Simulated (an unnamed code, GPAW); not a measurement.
# What a zero-field muon signal says of the site in Ca3P2O8

Positive muons stop in Ca3P2O8. The zero-field polarisation below is simulated for a site relaxed by PBE, from the dipoles of the nearest spin-1/2 nuclei alone.

Zero field, powder, muon with the nuclei of the cluster table alone, static positions. The muon polarisation, P(t) by time:

| time (μs) | muon polarisation, P(t) |
| --- | --- |
| 0 | 1 |
| 1 | 0.991 |
| 2 | 0.965 |
| 3 | 0.923 |
| 4 | 0.866 |
| 5 | 0.796 |
| 6 | 0.716 |
| 7 | 0.629 |
| 8 | 0.538 |
| 9 | 0.446 |
| 10 | 0.356 |
| 11 | 0.271 |
| 12 | 0.195 |
| 13 | 0.130 |
| 14 | 0.0767 |
| 15 | 0.0378 |

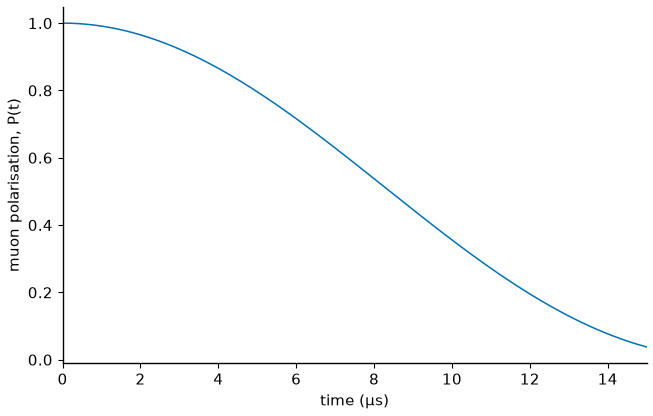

Muon polarisation, P(t) against time.

**Question.** Which nuclei are coupled to the muon, and how far away are they?

The cluster is ³¹P at 2.10 Å and ³¹P at 2.29 Å. The muon's nearest atoms: O 1.04 Å, O 1.48 Å, P 2.10 Å, P 2.29 Å. Other geometries may fit nearly as well.

Run time: 54 s on 4 threads of Arm Neoverse V2, shared host (unnamed code, relaxation of atoms, PBE, Ca6P4HO16, 27 atoms, charge +1, k-mesh 2×2×2, cutoff 420 eV).

[Hosts, paths, dates, database ids (printed as entryN), source tags and the programs' standing remarks are cut or masked in the printed files.]
